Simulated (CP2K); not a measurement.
# C8H19N (dibutylamine): a chain of runs

Wanted: a structure relaxation (singlet C8H19N, RM1), then energy and forces (triplet C8H19N, RM1), then a structure relaxation (triplet C8H19N, RM1), then energy and gradient (singlet C8H19N, RM1) of C8H19N. 

The results are computed with CP2K 2026.2.

3 further runs of the same task are left out: 3 set aside as unsound or not needed.

**Measured values to compare with.**

From CRC Handbook of Chemistry and Physics, for the gas at 298.15 K: heat of formation -37.4 kcal/mol.

The results are compared with them further down.

## 1. The system as given

The species is C8H19N (28 atoms), meant as a singlet with charge 0. As SMILES, `CCCCNCCCC`. The coordinates come from a GFN2-xTB relaxation. This is one conformer, not always the lowest. The run starts from this shape.

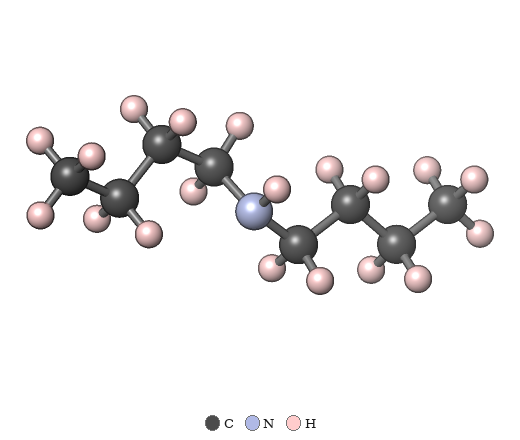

The structure, seen from a chosen angle (carbon dark grey, nitrogen light blue, hydrogen pink).

## 2. A geometry optimisation at RM1 (run 1)

calc.inp reads:

```
&GLOBAL
 PROJECT calc
 RUN_TYPE GEO_OPT
 PRINT_LEVEL LOW
&END GLOBAL

&FORCE_EVAL
 METHOD QS
 &DFT
  CHARGE 0
  MULTIPLICITY 1
  &QS
   METHOD RM1
   EPS_DEFAULT 1.0E-10
   &SE
    &COULOMB
     CUTOFF [angstrom] 50
     RC_RANGE [angstrom] 0
    &END COULOMB
    &EXCHANGE
     CUTOFF [angstrom] 50
     RC_RANGE [angstrom] 0
    &END EXCHANGE
   &END SE
  &END QS
  &POISSON
   PERIODIC NONE
   POISSON_SOLVER ANALYTIC
  &END POISSON
  &SCF
   SCF_GUESS ATOMIC
   EPS_SCF 1.0E-06
   MAX_SCF 100
   ADDED_MOS 8
   &DIAGONALIZATION
    ALGORITHM STANDARD
   &END DIAGONALIZATION
   &MIXING
    METHOD DIRECT_P_MIXING
    ALPHA 0.4
   &END MIXING
  &END SCF
  &PRINT
   &MOMENTS
    PERIODIC F
    REFERENCE COM
    MAX_MOMENT 1
   &END MOMENTS
   &MULLIKEN OFF
   &END MULLIKEN
   &HIRSHFELD OFF
   &END HIRSHFELD
  &END PRINT
 &END DFT
 &SUBSYS
  &CELL
   ABC [angstrom] 18.2 13.4 11.5
   PERIODIC NONE
  &END CELL
  &COORD
   C     -4.365350    -1.510400     0.353280
   C     -3.019350    -1.763300    -0.315490
   C     -2.045650    -0.611590    -0.085250
   C     -0.684030    -0.876180    -0.745580
   N      0.287560     0.191060    -0.636720
   C      0.769890     0.465160     0.703740
   C      1.964800     1.416010     0.652540
   C      3.138240     0.813730    -0.114830
   C      4.299650     1.792100    -0.234960
   H     -4.825240    -0.607450    -0.042940
   H     -5.041900    -2.344140     0.180140
   H     -4.240610    -1.387130     1.427130
   H     -3.166850    -1.901940    -1.389150
   H     -2.584880    -2.684550     0.079670
   H     -2.468350     0.310720    -0.494530
   H     -1.907940    -0.468510     0.988820
   H     -0.836700    -1.064210    -1.813330
   H     -0.236340    -1.773840    -0.308270
   H     -0.085180     1.042770    -1.046460
   H      1.082180    -0.488730     1.139580
   H     -0.003090     0.899660     1.361430
   H      1.658810     2.348080     0.170860
   H      2.272210     1.653270     1.673510
   H      3.474980    -0.089970     0.397750
   H      2.789760     0.522700    -1.106350
   H      3.987610     2.693600    -0.758380
   H      4.662980     2.078990     0.750310
   H      5.122770     1.344100    -0.786530
  &END COORD
  &TOPOLOGY
   &CENTER_COORDINATES
   &END CENTER_COORDINATES
  &END TOPOLOGY
 &END SUBSYS
&END FORCE_EVAL

&MOTION
 &GEO_OPT
  OPTIMIZER BFGS
  MAX_ITER 100
  MAX_FORCE 4.5E-04
  RMS_FORCE 3.0E-04
 &END GEO_OPT
 &PRINT
  &TRAJECTORY
   &EACH
    GEO_OPT 1
   &END EACH
  &END TRAJECTORY
  &FORCES ON
   &EACH
    GEO_OPT 1
   &END EACH
  &END FORCES
  &RESTART OFF
  &END RESTART
  &RESTART_HISTORY OFF
  &END RESTART_HISTORY
 &END PRINT
&END MOTION
```

Command:

```sh
$ OMP_NUM_THREADS=1 cp2k.psmp -i calc.inp -o calc.out
```

Standard output:

```text
CP2K| version string:                                       CP2K version 2026.2
[...]
 GLOBAL| Method name                                                        CP2K
[...]
 GLOBAL| Run type                                                        GEO_OPT
[...]
                             - Atoms:                                         28
[...]
                             - Spherical basis functions:                     55
[...]
 Number of electrons:                                                         56
[...]
     1 P_Mix/Diag. 0.40E+00    0.0     0.83773159       -37.1503765121 -3.72E+01
[...]
  *** SCF run converged in    17 steps ***
[...]
 ENERGY| Total FORCE_EVAL ( QS ) energy [hartree]            -54.527349841937536
[...]
 OPT| Step number                                                              0
[...]
 OPT| Total energy [hartree]                                      -54.5273498419
[...]
 OPT| Step number                                                             17
[...]
 OPT| Total energy [hartree]                                      -54.5341850580
[...]
 OPT| Step number                                                             18
[...]
 OPT| Total energy [hartree]                                      -54.5341869260
[...]
 ***                    GEOMETRY OPTIMIZATION COMPLETED                      ***
[...]
     7 DIIS/Diag.  0.18E-06    0.0     0.00000042       -54.5341869260 -7.54E-09
  *** SCF run converged in     7 steps ***
  Core-core repulsion energy [eV]:                           6482.83072814222669
  Core Hamiltonian energy [eV]:                             -2256.68602955783263
  Two-electron integral energy [eV]:                       -11420.19078466795145
  Electronic energy [eV]:                                   -7966.78142189180744
  Total energy [eV]:                                        -1483.95069374958098
  Atomic reference energy [eV]:                              1482.39110368789693
  Heat of formation [kcal/mol]:                               -35.96500406512405
[...]
 SE_DIPOLE| Moment [Debye]          1.04172809      -0.25080848      -0.61786825
 SE_DIPOLE| Derivative [a.u.]       0.00000000       0.00000000       0.00000000
 ENERGY| Total FORCE_EVAL ( QS ) energy [hartree]            -54.534186926036796
[...]
```

Wall time 2.3 s (1 thread of AMD EPYC 7R43 (Zen 3), shared host); peak memory 0.18 GiB.

Step by step:

| step | energy from the first frame kept (eV) | largest force (eV/Å) |
| --- | --- | --- |
| 1 | 0.0000 | 0.5136 |
| 2 | -0.0266 | 0.2358 |
| 3 | -0.0317 | 0.1016 |
| 4 | -0.0325 | 0.0447 |
| 5 | -0.0329 | 0.0245 |
| 6 | -0.0331 | 0.0170 |
| 7 | -0.0334 | 0.0180 |
| 8 | -0.0336 | 0.0165 |
| 9 | -0.0337 | 0.0137 |
| 10 | -0.0339 | 0.0152 |
| 11 | -0.0341 | 0.0183 |
| 12 | -0.0343 | 0.0170 |
| 13 | -0.0345 | 0.0163 |
| 14 | -0.0348 | 0.0160 |
| 15 | -0.0350 | 0.0152 |
| 16 | -0.0352 | 0.0126 |
| 17 | -0.0353 | 0.0094 |
| 18 | -0.0353 | 0.0057 |
| 19 | -0.0353 | 0.0057 |

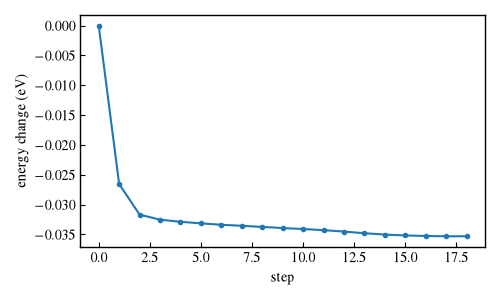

Energy along the run.

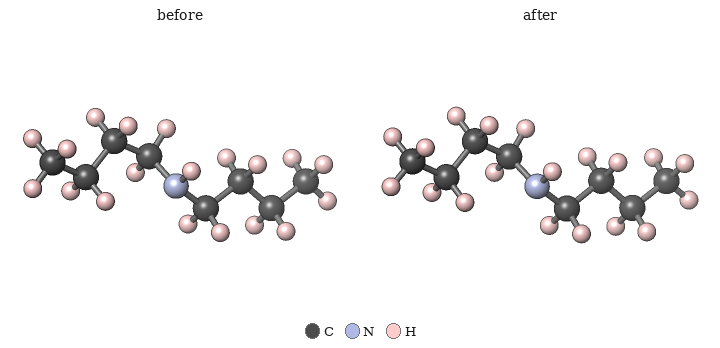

Before and after, at one scale.

After the run. Some bond lengths: C1–C2 1.520 Å, C2–C3 1.526 Å, C3–C4 1.537 Å, C4–N5 1.470 Å, N5–C6 1.475 Å, C6–C7 1.536 Å, C7–C8 1.525 Å, C8–C9 1.520 Å, C1–H10 1.100 Å, C1–H11 1.100 Å, C1–H12 1.100 Å, C2–H13 1.111 Å, C2–H14 1.111 Å, C3–H15 1.110 Å, C3–H16 1.110 Å, C4–H17 1.116 Å. Some angles: C1–C2–C3 111.0°, C2–C3–C4 110.2°, C3–C4–N5 115.2°, C4–N5–C6 114.7°, N5–C6–C7 109.4°, C6–C7–C8 111.4°, C7–C8–C9 110.7°, C1–C2–H13 110.0°, C1–C2–H14 110.1°, C3–C2–H13 110.6°.

## 3. The triplet: energy and gradient at RM1 (run 2)

calc.inp reads:

```
&force_eval
  method QS
  &dft
    multiplicity 3
    uks T
    ! Quickstep
    &qs
      method RM1
      eps_default 1.0E-10
      &se
        &coulomb
          cutoff [angstrom] 50
          rc_range [angstrom] 0
        &end
        &exchange
          cutoff [angstrom] 50
          rc_range [angstrom] 0
        &end
      &end
    &end
    ! no periodic images
    &poisson
      periodic NONE
      poisson_solver ANALYTIC
    &end
    ! self-consistent field
    &scf
      scf_guess ATOMIC
      eps_scf 1.0E-06
      max_scf 80
      &diagonalization
        algorithm STANDARD
      &end
      &mixing
        method DIRECT_P_MIXING
        alpha 0.4
      &end
    &end
    ! extra output
    &print
      &moments
        periodic F
        reference COM
        max_moment 1
      &end
      &mo ON
        energies T
        occupation_numbers T
        ndigits 6
        &each
          qs_scf 0
        &end
        add_last NUMERIC
      &end
      &hirshfeld OFF
      &end
    &end
  &end
  ! structure
  &subsys
    ! box in angstrom
    &cell
      abc 18.3 13.5 11.5
      periodic NONE
    &end
    &coord
      C      4.692101     5.192204     6.170726
      C      6.031609     4.929611     5.502301
      C      7.002893     6.079170     5.754955
      C      8.353318     5.790260     5.079685
      N      9.337276     6.879169     5.159292
      C      9.848422     7.149100     6.516592
      C     11.026448     8.130915     6.431147
      C     12.204011     7.521333     5.677797
      C     13.368264     8.497619     5.620996
      H      4.208757     6.104714     5.792996
      H      3.983583     4.367978     6.002086
      H      4.784298     5.309609     7.260053
      H      5.887951     4.772931     4.412007
      H      6.459892     3.972660     5.869415
      H      6.575790     7.034106     5.383111
      H      7.133266     6.235007     6.845895
      H      8.202139     5.572067     3.995841
      H      8.800559     4.858715     5.497991
      H      8.970381     7.739243     4.733100
      H     10.179079     6.193500     6.986410
      H      9.083082     7.555577     7.225012
      H     10.712727     9.085711     5.958358
      H     11.333561     8.419365     7.459497
      H     12.523207     6.573536     6.161204
      H     11.902214     7.223568     4.651425
      H     13.109531     9.424446     5.088922
      H     13.717437     8.793116     6.620945
      H     14.236049     8.068113     5.099678
    &end
    &topology
      &center_coordinates
      &end
    &end
  &end
  &print
    &forces ON
    &end
  &end
&end
&global
  project calc
  run_type ENERGY_FORCE
  print_level MEDIUM
&end
```

Command:

```sh
$ OMP_NUM_THREADS=1 cp2k.psmp -i calc.inp > calc.out 2>&1
```

Standard output:

```text
CP2K| version string:                                       CP2K version 2026.2
[...]
 GLOBAL| Method name                                                        CP2K
[...]
 GLOBAL| Run type                                                   ENERGY_FORCE
[...]
                             - Atoms:                                         28
[...]
                             - Spherical basis functions:                     55
[...]
 Number of electrons:                                                         29
[...]
     1 P_Mix/Diag. 0.40E+00    0.0     0.42045146       -37.3242586160 -3.73E+01
[...]
    23 DIIS/Diag.  0.34E-06    0.0     0.00000070       -54.4139731521 -1.38E-11
  *** SCF run converged in    23 steps ***
  Core-core repulsion energy [eV]:                           6482.83104134059431
  Core Hamiltonian energy [eV]:                             -2242.85244022810821
  Two-electron integral energy [eV]:                       -11441.31622342679293
  Electronic energy [eV]:                                   -7963.51055194150467
  Total energy [eV]:                                        -1480.67951060091104
  Atomic reference energy [eV]:                              1482.39110368789693
  Heat of formation [kcal/mol]:                                39.47027737840427
[...]
 ENERGY| Total FORCE_EVAL ( QS ) energy [hartree]            -54.413973152059356
 FORCES| Atomic forces [hartree/bohr]
 FORCES|   Atom     x               y               z               |f|
 FORCES|      1  1.53681463E-04  4.18151653E-04  1.53572349E-04   4.71225279E-04
 FORCES|      2  8.37148293E-04 -1.49724050E-03 -1.25640593E-03   2.12628837E-03
 FORCES|      3  7.64442810E-03  7.98767331E-03  9.84738002E-05   1.10566678E-02
 FORCES|      4  5.46473874E-03 -4.41190232E-02 -2.95356937E-02   5.33732965E-02
 FORCES|      5 -8.26421434E-02  3.27354536E-02  6.39321110E-02   1.09492687E-01
 FORCES|      6  5.40987482E-02 -5.06215264E-03  3.43934015E-03   5.44438152E-02
 FORCES|      7 -1.45621035E-04  7.81867422E-04  7.81931230E-03   7.85965438E-03
 FORCES|      8 -4.28985905E-04 -1.08344657E-04  6.36708239E-04   7.75348214E-04
 FORCES|      9  1.28838860E-04 -1.78828052E-04 -4.29979353E-04   4.83178195E-04
 FORCES|     10  4.87411753E-05  6.84570022E-05  2.04094694E-05   8.64789556E-05
 FORCES|     11  7.97290569E-05  9.65133546E-05  9.71915041E-06   1.25562781E-04
 FORCES|     12  2.31348890E-05  2.41797127E-05  3.95042116E-05   5.17732009E-05
 FORCES|     13 -1.62904924E-05 -1.41399801E-04  3.87208858E-05   1.47507935E-04
[...]
```

Wall time 1.4 s (1 thread of AMD EPYC 7R43 (Zen 3), shared host); peak memory 0.18 GiB.

## 4. The triplet: a structure relaxation at RM1 (run 3)

calc.inp reads:

```
&GLOBAL
  PROJECT calc
  RUN_TYPE GEO_OPT
  PRINT_LEVEL LOW
&END GLOBAL
&FORCE_EVAL
  METHOD QUICKSTEP
  &DFT
    MULTIPLICITY 3
    LSD T
    &QS
      METHOD RM1
      EPS_DEFAULT 1.0E-10
      &SE
        &COULOMB
          CUTOFF [angstrom] 50
          RC_RANGE [angstrom] 0
        &END COULOMB
        &EXCHANGE
          CUTOFF [angstrom] 50
          RC_RANGE [angstrom] 0
        &END EXCHANGE
      &END SE
    &END QS
    &POISSON
      PERIODIC NONE
      POISSON_SOLVER ANALYTIC
    &END POISSON
    &SCF
      SCF_GUESS ATOMIC
      EPS_SCF 1.0E-06
      MAX_SCF 80
      &DIAGONALIZATION
        ALGORITHM STANDARD
      &END DIAGONALIZATION
      &MIXING
        METHOD DIRECT_P_MIXING
        ALPHA 0.4
      &END MIXING
    &END SCF
    &PRINT
      &MOMENTS
        PERIODIC F
        REFERENCE COM
        MAX_MOMENT 1
      &END MOMENTS
      &MULLIKEN OFF
      &END MULLIKEN
      &HIRSHFELD OFF
      &END HIRSHFELD
    &END PRINT
  &END DFT
  &SUBSYS
    &CELL
      ABC 18.3 13.5 11.5
      PERIODIC NONE
    &END CELL
    &COORD
      C      4.692101     5.192204     6.170726
      C      6.031609     4.929611     5.502301
      C      7.002893     6.079170     5.754955
      C      8.353318     5.790260     5.079685
      N      9.337276     6.879169     5.159292
      C      9.848422     7.149100     6.516592
      C     11.026448     8.130915     6.431147
      C     12.204011     7.521333     5.677797
      C     13.368264     8.497619     5.620996
      H      4.208757     6.104714     5.792996
      H      3.983583     4.367978     6.002086
      H      4.784298     5.309609     7.260053
      H      5.887951     4.772931     4.412007
      H      6.459892     3.972660     5.869415
      H      6.575790     7.034106     5.383111
      H      7.133266     6.235007     6.845895
      H      8.202139     5.572067     3.995841
      H      8.800559     4.858715     5.497991
      H      8.970381     7.739243     4.733100
      H     10.179079     6.193500     6.986410
      H      9.083082     7.555577     7.225012
      H     10.712727     9.085711     5.958358
      H     11.333561     8.419365     7.459497
      H     12.523207     6.573536     6.161204
      H     11.902214     7.223568     4.651425
      H     13.109531     9.424446     5.088922
      H     13.717437     8.793116     6.620945
      H     14.236049     8.068113     5.099678
    &END COORD
    &TOPOLOGY
      &CENTER_COORDINATES
      &END CENTER_COORDINATES
    &END TOPOLOGY
  &END SUBSYS
&END FORCE_EVAL
&MOTION
  &GEO_OPT
    OPTIMIZER BFGS
    MAX_ITER 100
    MAX_FORCE 4.5E-04
    RMS_FORCE 3.0E-04
  &END GEO_OPT
  &PRINT
    &TRAJECTORY
      &EACH
        GEO_OPT 1
      &END EACH
    &END TRAJECTORY
    &FORCES ON
      &EACH
        GEO_OPT 1
      &END EACH
    &END FORCES
    &RESTART OFF
    &END RESTART
    &RESTART_HISTORY OFF
    &END RESTART_HISTORY
  &END PRINT
&END MOTION
```

Command:

```sh
$ OMP_NUM_THREADS=1 cp2k.psmp calc.inp > calc.out
```

Standard output:

```text
CP2K| version string:                                       CP2K version 2026.2
[...]
 GLOBAL| Method name                                                        CP2K
[...]
 GLOBAL| Run type                                                        GEO_OPT
[...]
                             - Atoms:                                         28
[...]
                             - Spherical basis functions:                     55
[...]
 Number of electrons:                                                         29
[...]
     1 P_Mix/Diag. 0.40E+00    0.0     0.42045146       -37.3242586160 -3.73E+01
[...]
  *** SCF run converged in    23 steps ***
[...]
 ENERGY| Total FORCE_EVAL ( QS ) energy [hartree]            -54.413973152059356
[...]
 OPT| Step number                                                              0
[...]
 OPT| Total energy [hartree]                                      -54.4139731521
[...]
 OPT| Step number                                                             27
[...]
 OPT| Total energy [hartree]                                      -54.4568248256
[...]
 OPT| Step number                                                             28
[...]
 OPT| Total energy [hartree]                                      -54.4568255750
[...]
 ***                    GEOMETRY OPTIMIZATION COMPLETED                      ***
[...]
    10 DIIS/Diag.  0.15E-06    0.0     0.00000063       -54.4568255750 -9.66E-12
  *** SCF run converged in    10 steps ***
  Core-core repulsion energy [eV]:                           6434.18844807811638
  Core Hamiltonian energy [eV]:                             -2242.59647251905744
  Two-electron integral energy [eV]:                       -11346.87511978077418
  Electronic energy [eV]:                                   -7916.03403240944317
  Total energy [eV]:                                        -1481.84558433132838
  Atomic reference energy [eV]:                              1482.39110368789693
  Heat of formation [kcal/mol]:                                12.57997621208465
[...]
 SE_DIPOLE| Moment [Debye]          0.00924706      -0.09885333      -0.17206352
 SE_DIPOLE| Derivative [a.u.]       0.00000000       0.00000000       0.00000000
 ENERGY| Total FORCE_EVAL ( QS ) energy [hartree]            -54.456825575017319
[...]
```

Wall time 4.5 s (1 thread of AMD EPYC 7R43 (Zen 3), shared host); peak memory 0.18 GiB.

Steps, from the record of the run:

| step | energy from the first frame kept (eV) | largest force (eV/Å) |
| --- | --- | --- |
| 1 | 0.0000 | 2.9691 |
| 3 | -0.3670 | 0.6161 |
| 5 | -0.4209 | 0.4198 |
| 7 | -0.4359 | 0.0660 |
| 9 | -0.4448 | 0.1128 |
| 11 | -0.4498 | 0.0959 |
| 13 | -0.4521 | 0.0582 |
| 15 | -0.4533 | 0.0486 |
| 17 | -0.4540 | 0.0306 |
| 19 | -0.4543 | 0.0192 |
| 21 | -0.4545 | 0.0268 |
| 23 | -0.4548 | 0.0372 |
| 25 | -0.4552 | 0.0153 |
| 27 | -0.4553 | 0.0150 |
| 29 | -0.4553 | 0.0076 |

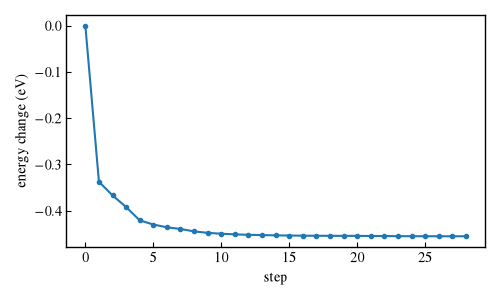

Energy along the run.

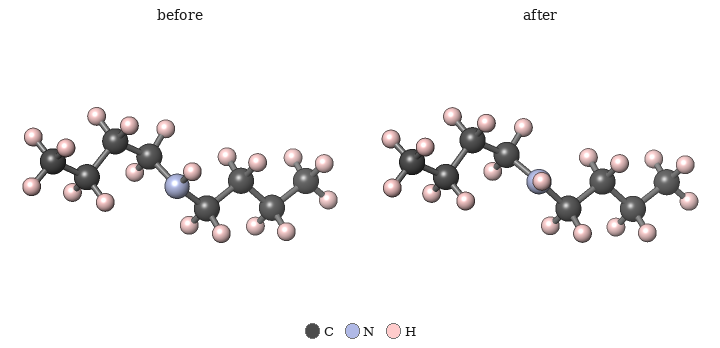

Before and after, at one scale.

After the run. Some bond lengths: C1–C2 1.520 Å, C2–C3 1.528 Å, C3–C4 1.529 Å, C4–N5 1.506 Å, N5–C6 1.489 Å, C6–C7 1.526 Å, C7–C8 1.526 Å, C8–C9 1.520 Å, C1–H10 1.100 Å, C1–H11 1.100 Å, C1–H12 1.100 Å, C2–H13 1.111 Å, C2–H14 1.111 Å, C3–H15 1.111 Å, C3–H16 1.111 Å, C4–H17 1.112 Å. Some angles: C1–C2–C3 110.8°, C2–C3–C4 110.4°, C3–C4–N5 110.2°, C4–N5–C6 121.9°, N5–C6–C7 113.4°, C6–C7–C8 111.2°, C7–C8–C9 110.8°, C1–C2–H13 110.1°, C1–C2–H14 110.2°, C3–C2–H13 110.5°.

[end of part 1 of 2]
